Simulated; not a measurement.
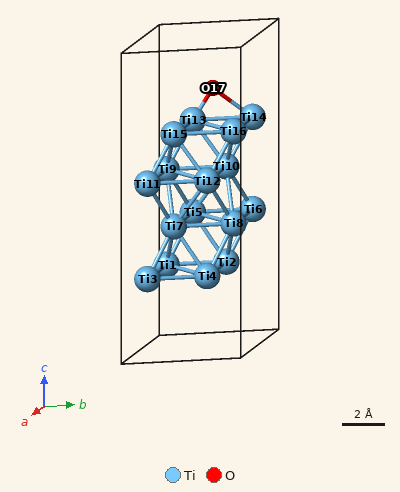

*The starting structure (ball-and-stick view of the cell of the calculation, with the vacuum cut short, seen slightly off an axis; atoms are numbered from 1 in the order of the input). An atom can appear more than once, as a periodic image.*

## Geometry relaxation, with input and output: Ti16O (part 1 of 3)

Ti16O (slab, 17 atoms in the cell), computed with DFT PBE, scalar-relativistic, plane waves, PAW, PAW set soft_1, no spin polarisation.

The structure derives from an entry of the Crystallography Open Database. The input holds or restrains some coordinates. Forces given for the steps count only the free coordinates. Figures and captions count atoms from 1; the log counts them from 0 in places.

### Input file
```yaml
crystal:
  lattice:
    - [5.8763264167, 0.0, 0.0]
    - [-2.9381632084, 5.0890479578, 0.0]
    - [0.0, 0.0, 22.4042085313]
  atoms:
    - { symbol: Ti, position: [0.3333333333, 0.1666666667, 0.1785378847] }
    - { symbol: Ti, position: [0.3333333333, 0.6666666667, 0.1785378847] }
    - { symbol: Ti, position: [0.8333333333, 0.1666666667, 0.1785378847] }
    - { symbol: Ti, position: [0.8333333333, 0.6666666667, 0.1785378847] }
    - { symbol: Ti, position: [0.1666666667, 0.3333333333, 0.2823234171] }
    - { symbol: Ti, position: [0.1666666667, 0.8333333333, 0.2823234171] }
    - { symbol: Ti, position: [0.6666666667, 0.3333333333, 0.2823234171] }
    - { symbol: Ti, position: [0.6666666667, 0.8333333333, 0.2823234171] }
    - { symbol: Ti, position: [0.3333333333, 0.1666666667, 0.3901740107] }
    - { symbol: Ti, position: [0.3333333333, 0.6666666667, 0.3901740107] }
    - { symbol: Ti, position: [0.8333333333, 0.1666666667, 0.3901740107] }
    - { symbol: Ti, position: [0.8333333333, 0.6666666667, 0.3901740107] }
    - { symbol: Ti, position: [0.1666666667, 0.3333333333, 0.4867035814] }
    - { symbol: Ti, position: [0.1666666667, 0.8333333333, 0.4867035814] }
    - { symbol: Ti, position: [0.6666666667, 0.3333333333, 0.4867035814] }
    - { symbol: Ti, position: [0.6666666667, 0.8333333333, 0.4867035814] }
    - { symbol: O, position: [0.1666666667, 0.5, 0.555440667] }
basis:
  ecutwfc: 420
kpoints:
  mp_grid: { grid: [6, 6, 1] }
hamiltonian:
  xc: pbe
  pseudopotentials: { kind: paw, paw: { folder: soft_1 } }
scf:
  occupations: { method: gaussian, width: 0.1 }
output:
  forces: true
  eigenvalues: true
  write_density: true
  write_potential: true
  elf: true
  volumetric_format: npy
relax:
  adjacent_minimum: "off"
  f_tol: 0.025
  max_steps: 16
  constraints:
    - { sites: [0, 1, 2, 3, 4, 5, 6, 7, 8, 9, 10, 11, 12, 13, 14, 15] }
    - { sites: [16], fix: xy }
efield:
  axis: 3
  dipole_correction: true
  ramp_width: 0.04
```

Launched with:
```bash
dft run input.yaml --threads 4 --pin off --max-ram 12288MiB --backend cpu --events-out ev --progress --plain --runs-dir out
```

### Log
```
Engine: dft, x86_64-unknown-linux-gnu
Pseudopotentials: kind: paw
Pseudopotential: Ti, paw, valence charge 12, recommended cutoff 420 eV (normal), [file]
Pseudopotential: O, paw, valence charge 6, recommended cutoff 420 eV (normal), [file]
Functional definition: PBE
  parameter kappa = 0.804
  parameter beta = 0.06672455060314922
  exchange = pbe_x(kappa = kappa, mu = beta*pi^2/3)
  correlation = pbe_c(beta = beta)
Crystal: 17 atoms, lattice volume = 669.996 Å³
Basis set: ecut = 420 eV, 13071 PW (Γ), exchange–correlation on 80×80×300 points (8 copies of the dense FFT grid, shifted against one another)
Bands: 119, of which v1, the nominal top of the filled ones, is band 99 counted from 1 (98 counted from 0)
Symmetry: 1 space group operations
Space group: P1 (ITA 1), of the structure as read, at distance tolerance 8.8e-5 Å
k-points: 20 of 36 (time reversal used)
Non-local potential: Ti, projectors of the file, l = 0: 3, l = 1: 2, l = 2: 3, l = 3: 1
Non-local potential: O, projectors of the file, l = 0: 2, l = 1: 2, l = 2: 1
PAW form: soft (Blöchl's): semilocal exchange-correlation on the pseudo side does not see the compensation charge
PAW one-centre angular grid: Ti, 590 points (default); XC on 64 Gauss nodes
PAW one-centre angular grid: O, 110 points (default); XC on 64 Gauss nodes
Initial density: superposition of atomic densities (neutral atoms: chi_scale 0, normalization atom)
Initial wavefunctions: pseudopotential atomic-orbital guess
Functional: x = pbe(κ = 0.804, μ = 0.2195149727645171), c = pbe(β = 0.06672455060314922)
SCF iter   1: F=—  HF=-40570.022519 eV  |F-HF|=—  |Δ(HF+E_count)|=         —  Δρ=6.57e-2  dr2=2.54e2  ethr=3.10e-3  p=-0.000 e·Å  D=-4.65e-7 V/Å  ΔV_dip=0.00 eV  dr2_dipole=2.20e1  V_vac-E_F(+/−)=7.97/7.97 eV  ⟨swp⟩=9.5  Hψ=10940  notcnv=0
efield: sawtooth ramp at fractional position 0.8470 (placed from the atoms, in the widest stretch of the axis that holds none; the zero of the levels goes with the place), width 0.0400; the density the first Hamiltonian is built on has a dipole p = -0.000 e·Å; the dipole correction subtracts the counter field D = -4.65e-7 V/Å, which shifts the + side's vacuum level by +0.00 eV against the − side's; the planar-averaged density in the ramp window peaks in size at 2.9e-6 e/Å³
preconditioner: auto → LDOS  [metal: Δε(μ)=0.002 eV  Ē_g=2.914 eV  σ=0.100 eV  W_gap=0.01  n_scr=122 (ndim 8)  ℏωp=11.8 eV  f_vac=0.489  D(μ)=24.09/eV (n_scr^D=192)  β→1.0]
SCF iter   2: F=—  HF=-40571.495212 eV  |F-HF|=—  |Δ(HF+E_count)|=    1.47e0  Δρ=1.01e-1  dr2=3.81e2  ethr=3.10e-3  p=-0.504 e·Å  D=-1.36e-1 V/Å  ΔV_dip=3.05 eV  dr2_dipole=1.28e2  V_vac-E_F(+/−)=4.81/1.77 eV  ⟨swp⟩=9.3  Hψ=8913  notcnv=0  defer=112
SCF iter   3: F=—  HF=-40556.320151 eV  |F-HF|=—  |Δ(HF+E_count)|=    1.52e1  Δρ=1.70e-2  dr2=7.82e0  ethr=3.10e-3  p=-0.182 e·Å  D=-4.93e-2 V/Å  ΔV_dip=1.10 eV  dr2_dipole=3.54e0  V_vac-E_F(+/−)=5.81/4.71 eV  ⟨swp⟩=5.5  Hψ=6605  notcnv=0  defer=143
SCF iter   4: F=—  HF=-40556.294576 eV  |F-HF|=—  |Δ(HF+E_count)|=   2.56e-2  Δρ=7.82e-3  dr2=7.97e-1  ethr=3.10e-3  p=-0.125 e·Å  D=-3.38e-2 V/Å  ΔV_dip=0.76 eV  dr2_dipole=5.74e-2  V_vac-E_F(+/−)=5.54/4.78 eV  ⟨swp⟩=2.9  Hψ=3049  notcnv=0  defer=118
SCF iter   5: F=—  HF=-40556.214675 eV  |F-HF|=—  |Δ(HF+E_count)|=   7.99e-2  Δρ=3.13e-3  dr2=9.55e-2  ethr=4.03e-4  p=-0.106 e·Å  D=-2.87e-2 V/Å  ΔV_dip=0.64 eV  dr2_dipole=4.68e-3  V_vac-E_F(+/−)=5.28/4.64 eV  ⟨swp⟩=4.4  Hψ=3942  notcnv=0  defer=119
SCF iter   6: F=—  HF=-40556.211651 eV  |F-HF|=—  |Δ(HF+E_count)|=   3.02e-3  Δρ=1.35e-3  dr2=3.60e-2  ethr=4.82e-5  p=-0.090 e·Å  D=-2.43e-2 V/Å  ΔV_dip=0.55 eV  dr2_dipole=9.62e-3  V_vac-E_F(+/−)=5.11/4.56 eV  ⟨swp⟩=2.9  Hψ=3824  notcnv=0  defer=106
SCF iter   7: F=—  HF=-40556.212564 eV  |F-HF|=—  |Δ(HF+E_count)|=   9.13e-4  Δρ=6.97e-4  dr2=9.08e-3  ethr=1.82e-5  p=-0.088 e·Å  D=-2.37e-2 V/Å  ΔV_dip=0.53 eV  dr2_dipole=5.35e-4  V_vac-E_F(+/−)=5.03/4.50 eV  ⟨swp⟩=2.1  Hψ=2970  notcnv=0  defer=106
SCF iter   8: F=—  HF=-40556.212765 eV  |F-HF|=—  |Δ(HF+E_count)|=   2.01e-4  Δρ=4.42e-4  dr2=1.71e-3  ethr=4.58e-6  p=-0.090 e·Å  D=-2.43e-2 V/Å  ΔV_dip=0.54 eV  dr2_dipole=1.75e-5  V_vac-E_F(+/−)=5.02/4.48 eV  ⟨swp⟩=2.9  Hψ=3114  notcnv=0  defer=106
SCF iter   9: F=—  HF=-40556.212716 eV  |F-HF|=—  |Δ(HF+E_count)|=   4.83e-5  Δρ=9.32e-5  dr2=2.96e-4  ethr=8.63e-7  p=-0.090 e·Å  D=-2.43e-2 V/Å  ΔV_dip=0.54 eV  dr2_dipole=1.21e-4  V_vac-E_F(+/−)=5.01/4.46 eV  ⟨swp⟩=2.2  Hψ=3078  notcnv=0  defer=106
SCF iter  10: F=—  HF=-40556.212752 eV  |F-HF|=—  |Δ(HF+E_count)|=   3.57e-5  Δρ=6.56e-5  dr2=4.08e-5  ethr=1.49e-7  p=-0.090 e·Å  D=-2.44e-2 V/Å  ΔV_dip=0.55 eV  dr2_dipole=1.81e-6  V_vac-E_F(+/−)=5.00/4.45 eV  ⟨swp⟩=2.2  Hψ=3006  notcnv=0  defer=106
SCF iter  11: F=-40556.212755 eV  HF=-40556.212754 eV  |F-HF|=8.76e-7  |Δ(HF+E_count)|=   2.19e-6  Δρ=1.96e-5  dr2=3.16e-6  ethr=7.89e-9  p=-0.091 e·Å  D=-2.45e-2 V/Å  ΔV_dip=0.55 eV  dr2_dipole=1.59e-7  V_vac-E_F(+/−)=5.00/4.45 eV  ⟨swp⟩=34.4  Hψ=28293  notcnv=0
SCF 1 converged in 11 iterations: F = -40556.212755 eV  dr2 = 3.16e-6
  greatest PAW one-centre occupation: 0.999 electrons in one spin orbital (limit 2), on the Ti atom at site 4 (counted from 0), in its partial waves of l = 0
relax step   1: F+E_penalty+E_count = -40556.21275517 eV  Δ(F+E_penalty+E_count) = +0.000e0 eV  max|allowed force component| = 2.537e0 eV/Å  Δτ_max = 0.0000 Å  (11 SCF iters, dr2 threshold 1.56e-5 eV, accepted)
Initial density: handed on by an earlier stage of this run
Initial wavefunctions: those handed on with the density
iter 1 solved again at ethr=3.27e-5 eV; its pass at ethr=3.10e-3 eV (dr2=6.47e-2 eV) is discarded
SCF iter   1: F=—  HF=-40556.382725 eV  |F-HF|=—  |Δ(HF+E_count)|=         —  Δρ=2.70e-3  dr2=6.65e-2  ethr=3.27e-5  p=-0.091 e·Å  D=-2.45e-2 V/Å  ΔV_dip=0.55 eV  dr2_dipole=2.66e-5  V_vac-E_F(+/−)=5.00/4.45 eV  ⟨swp⟩=2.0  Hψ=6712  notcnv=0  defer=47
efield: sawtooth ramp at fractional position 0.8470 (handed on by an earlier solve), width 0.0400; the density the first Hamiltonian is built on has a dipole p = -0.091 e·Å; the dipole correction subtracts the counter field D = -2.45e-2 V/Å, which shifts the + side's vacuum level by +0.55 eV against the − side's; the planar-averaged density in the ramp window peaks in size at 5.8e-6 e/Å³
preconditioner: auto → LDOS  [metal: Δε(μ)=0.004 eV  Ē_g=2.354 eV  σ=0.100 eV  W_gap=0.02  n_scr=122 (ndim 8)  ℏωp=11.8 eV  f_vac=0.505  D(μ)=32.42/eV (n_scr^D=290)  β→1.0]
SCF iter   2: F=—  HF=-40556.371921 eV  |F-HF|=—  |Δ(HF+E_count)|=   1.08e-2  Δρ=1.32e-3  dr2=2.33e-2  ethr=3.27e-5  p=-0.055 e·Å  D=-1.48e-2 V/Å  ΔV_dip=0.33 eV  dr2_dipole=4.76e-3  V_vac-E_F(+/−)=4.78/4.45 eV  ⟨swp⟩=3.0  Hψ=3335  notcnv=0  defer=47
SCF iter   3: F=—  HF=-40556.369388 eV  |F-HF|=—  |Δ(HF+E_count)|=   2.53e-3  Δρ=3.44e-4  dr2=4.29e-3  ethr=1.17e-5  p=-0.061 e·Å  D=-1.65e-2 V/Å  ΔV_dip=0.37 eV  dr2_dipole=1.39e-3  V_vac-E_F(+/−)=4.82/4.45 eV  ⟨swp⟩=2.1  Hψ=3844  notcnv=0  defer=47
SCF iter   4: F=—  HF=-40556.369370 eV  |F-HF|=—  |Δ(HF+E_count)|=   1.86e-5  Δρ=2.05e-4  dr2=5.52e-4  ethr=2.17e-6  p=-0.059 e·Å  D=-1.59e-2 V/Å  ΔV_dip=0.36 eV  dr2_dipole=1.29e-4  V_vac-E_F(+/−)=4.80/4.45 eV  ⟨swp⟩=2.0  Hψ=3055  notcnv=0  defer=47
SCF iter   5: F=—  HF=-40556.369368 eV  |F-HF|=—  |Δ(HF+E_count)|=   1.57e-6  Δρ=1.49e-4  dr2=1.63e-4  ethr=2.79e-7  p=-0.059 e·Å  D=-1.58e-2 V/Å  ΔV_dip=0.35 eV  dr2_dipole=2.11e-6  V_vac-E_F(+/−)=4.80/4.45 eV  ⟨swp⟩=3.0  Hψ=3172  notcnv=0  defer=47
SCF iter   6: F=-40556.369341 eV  HF=-40556.369350 eV  |F-HF|=8.92e-6  |Δ(HF+E_count)|=   1.85e-5  Δρ=3.99e-5  dr2=1.37e-5  ethr=5.05e-8  p=-0.058 e·Å  D=-1.57e-2 V/Å  ΔV_dip=0.35 eV  dr2_dipole=2.97e-7  V_vac-E_F(+/−)=4.80/4.45 eV  ⟨swp⟩=23.6  Hψ=22863  notcnv=0
SCF 2 converged in 6 iterations: F = -40556.369341 eV  dr2 = 1.37e-5
relax step   2: F+E_penalty+E_count = -40556.36934067 eV  Δ(F+E_penalty+E_count) = -1.566e-1 eV  max|allowed force component| = 1.053e0 eV/Å  Δτ_max = 0.0854 Å  (6 SCF iters, dr2 threshold 1.00e-4 eV, accepted)
SCF iter   1: F=—  HF=-40556.401405 eV  |F-HF|=—  |Δ(HF+E_count)|=         —  Δρ=1.83e-3  dr2=3.22e-2  ethr=1.37e-4  p=-0.058 e·Å  D=-1.57e-2 V/Å  ΔV_dip=0.35 eV  dr2_dipole=5.86e-5  V_vac-E_F(+/−)=4.80/4.45 eV  ⟨swp⟩=3.0  Hψ=4931  notcnv=0  defer=44
efield: sawtooth ramp at fractional position 0.8470 (handed on by an earlier solve), width 0.0400; the density the first Hamiltonian is built on has a dipole p = -0.058 e·Å; the dipole correction subtracts the counter field D = -1.57e-2 V/Å, which shifts the + side's vacuum level by +0.35 eV against the − side's; the planar-averaged density in the ramp window peaks in size at 6.0e-6 e/Å³
preconditioner: auto → LDOS  [metal: Δε(μ)=0.004 eV  Ē_g=2.377 eV  σ=0.100 eV  W_gap=0.02  n_scr=122 (ndim 8)  ℏωp=11.8 eV  f_vac=0.506  D(μ)=32.38/eV (n_scr^D=290)  β→1.0]
SCF iter   2: F=—  HF=-40556.396336 eV  |F-HF|=—  |Δ(HF+E_count)|=   5.07e-3  Δρ=1.00e-3  dr2=1.34e-2  ethr=1.63e-5  p=-0.036 e·Å  D=-9.86e-3 V/Å  ΔV_dip=0.22 eV  dr2_dipole=2.82e-3  V_vac-E_F(+/−)=4.67/4.45 eV  ⟨swp⟩=3.0  Hψ=3675  notcnv=0  defer=46
SCF iter   3: F=—  HF=-40556.395069 eV  |F-HF|=—  |Δ(HF+E_count)|=   1.27e-3  Δρ=3.19e-4  dr2=2.56e-3  ethr=6.79e-6  p=-0.040 e·Å  D=-1.08e-2 V/Å  ΔV_dip=0.24 eV  dr2_dipole=6.95e-4  V_vac-E_F(+/−)=4.69/4.45 eV  ⟨swp⟩=2.3  Hψ=4049  notcnv=0  defer=46
SCF iter   4: F=—  HF=-40556.395034 eV  |F-HF|=—  |Δ(HF+E_count)|=   3.46e-5  Δρ=1.95e-4  dr2=5.01e-4  ethr=1.29e-6  p=-0.039 e·Å  D=-1.04e-2 V/Å  ΔV_dip=0.23 eV  dr2_dipole=1.46e-4  V_vac-E_F(+/−)=4.68/4.45 eV  ⟨swp⟩=2.8  Hψ=3075  notcnv=0  defer=46
SCF iter   5: F=-40556.394965 eV  HF=-40556.395020 eV  |F-HF|=5.57e-5  |Δ(HF+E_count)|=   1.38e-5  Δρ=8.36e-5  dr2=6.57e-5  ethr=3.50e-8  p=-0.038 e·Å  D=-1.03e-2 V/Å  ΔV_dip=0.23 eV  dr2_dipole=3.91e-6  V_vac-E_F(+/−)=4.68/4.45 eV  ⟨swp⟩=22.7  Hψ=24791  notcnv=0
SCF 3 converged in 5 iterations: F = -40556.394965 eV  dr2 = 6.57e-5
  Residual-converged pass: ⟨swp⟩=1.1  Hψ=2461  notcnv=0  max |occ|·‖R‖ = 7.1e-9 eV (tolerance 1.0e-8 eV)  dr2=6.57e-5  dr2_onsite=2.68e-6  max |Δocc| = 4.7e-11
relax step   3: F+E_penalty+E_count = -40556.39496452 eV  Δ(F+E_penalty+E_count) = -2.562e-2 eV  max|allowed force component| = 1.506e-1 eV/Å  Δτ_max = 0.0545 Å  (5 SCF iters, dr2 threshold 6.94e-5 eV, accepted)
```

The PBE relaxation behind this (17 atoms in its input) took 9 min on 4 threads of AMD EPYC 7571, with a peak memory of 2.5 GiB. The host was shared with other jobs. The program was a development build.
